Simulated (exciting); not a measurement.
## A series of single points on LuTl

System: LuTl (P4/mmm, 2 atoms in the cell).
Method: Kohn-Sham DFT of a periodic cell, PBEsol, all-electron LAPW+lo, shipped species files, no spin polarisation (exciting sodium).

The 7 runs differ only in the geometry, by an even scaling of the cell at fixed fractional positions. The structure derives from a Materials Project entry.

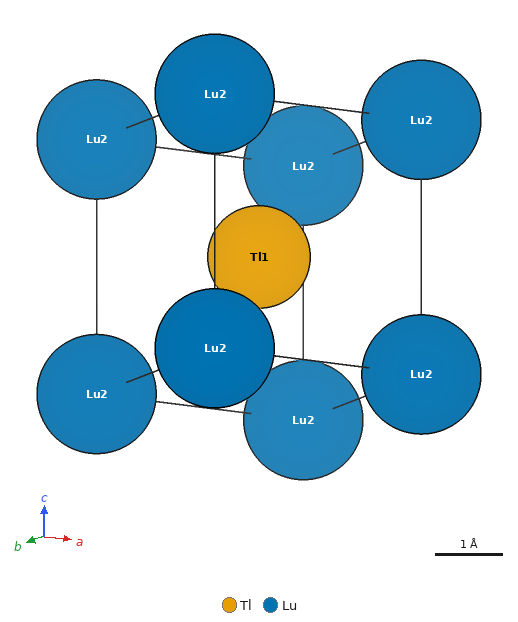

Figure 1. The structure of run 4 (spheres-only view of the cell of the calculation, seen at an oblique angle; atoms are numbered from 1 in the order of the input). An atom can appear more than once, as a periodic image.

## Input of run 4
```
<input>
  <title>LuTl</title>
  <structure speciespath="./" tshift="false">
    <crystal scale="1">
      <basevect>6.793323551983 0.000000000000 0.000000000000</basevect>
      <basevect>0.000000000000 6.793323551983 0.000000000000</basevect>
      <basevect>0.000000000000 0.000000000000 7.448368294761</basevect>
    </crystal>
    <species speciesfile="Tl.xml" rmt="2.3">
      <atom coord="0.500000000000 0.500000000000 0.500000000000"/>
    </species>
    <species speciesfile="Lu.xml" rmt="2.3">
      <atom coord="0.000000000000 0.000000000000 0.000000000000"/>
    </species>
  </structure>
  <groundstate do="fromscratch" ngridk="7 7 7" rgkmax="9" gmaxvr="14" lmaxapw="10" lmaxmat="10" lmaxvr="8" xctype="GGA_PBE_SOL" stype="Fermi Dirac" swidth="0.00183747" nempty="10" ValenceRelativity="iora*" epsengy="1e-05" epspot="1e-05" maxscl="60" tforce="true" outputlevel="normal"/>
</input>
```

Command:
```bash
OMP_NUM_THREADS=1 exciting_smp
```

Run 5 has the same physical settings and fractional positions; its lattice vectors (Å) are:
```
   3.618680    0.000000    0.000000
   0.000000    3.618680    0.000000
   0.000000    0.000000    3.967610
```

## Results, with one run withheld

| run | volume per atom (Å³) | free energy per atom, from the lowest run given (meV) |
| --- | --- | --- |
| 1 | 23.940 | 4.85 |
| 2 | 24.450 | 0.00 |
| 3 | 24.959 | 1.08 |
| 4 | 25.468 | 5.71 |
| 5 | 25.978 | ? |
| 6 | 26.487 | 24.89 |
| 7 | 26.996 | 38.84 |

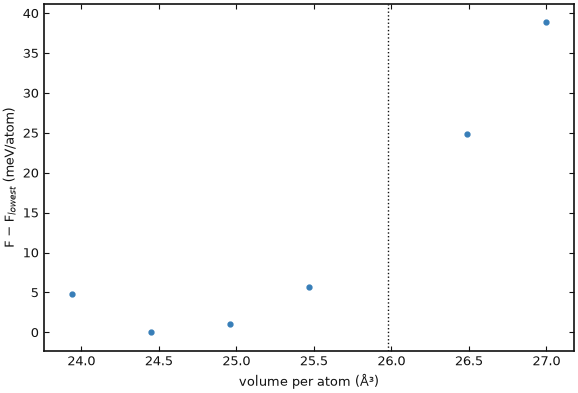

Figure 2. Free energy per atom of the runs given; the dotted line marks run 5.

Fit the runs given and predict run 5.

A cubic polynomial in V^(−2/3) (the Birch–Murnaghan form), fitted to the 6 runs given, misses them by at most 0.32 meV per atom. With x = V^(−2/3) − 0.11590 Å⁻², it reads F = 4.105 − 3688.8 x + 8.0099e+05 x² + 1.1679e+07 x³ (meV per atom). At run 5 it gives 13.88 meV per atom, and the run itself gives 13.29. The fit has its minimum at 24.640 Å³ per atom, where V d²F/dV² gives 70.8 GPa. Cell shape and fractional positions are held, so this is the stiffness under even scaling; the relaxed bulk modulus wasn't computed. The fit misses that run by 0.59 meV per atom.

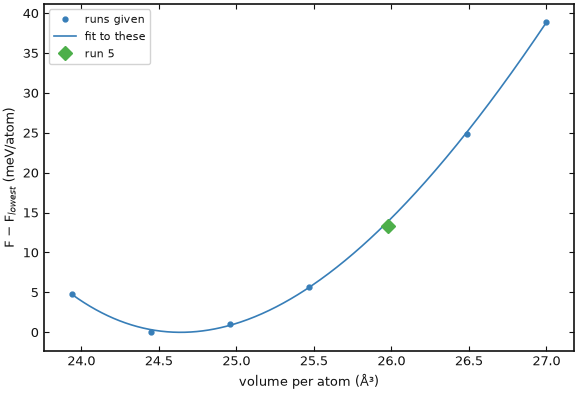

Figure 3. The fit and the withheld run.

## Some lines of the output (run 5)
```
[...]
 DOS at Fermi energy (states/Ha/cell)       :        42.85713418
 Absolute change in total energy   (target) :  0.190620E-04  ( 0.100000E-04)
 Total energy                               :    -34859.78815788
 Fermi energy                               :         0.32202820
 DOS at Fermi energy (states/Ha/cell)       :        42.85715583
 Absolute change in total energy   (target) :  0.106438E-04  ( 0.100000E-04)
 Total energy                               :    -34859.78815482
 DOS at Fermi energy (states/Ha/cell)       :        42.85715224
 Absolute change in total energy   (target) :  0.305774E-05  ( 0.100000E-04)
 Total energy                               :    -34859.78815546
 DOS at Fermi energy (states/Ha/cell)       :        42.85715173
 Absolute change in total energy   (target) :  0.633598E-06  ( 0.100000E-04)
 Total energy                               :    -34859.78815623
 DOS at Fermi energy (states/Ha/cell)       :        42.85715041
```

Notes: Spin–orbit coupling is left out, which matters for Tl.

Wall time of the runs with 2 atoms in the input: PBEsol single point, 3.5 min; PBEsol equation of state (6 runs), 3.3 to 3.8 min each. They ran on one thread of Arm Neoverse N1. This isn't a like-for-like benchmark. The hosts were shared, so the times are rough.
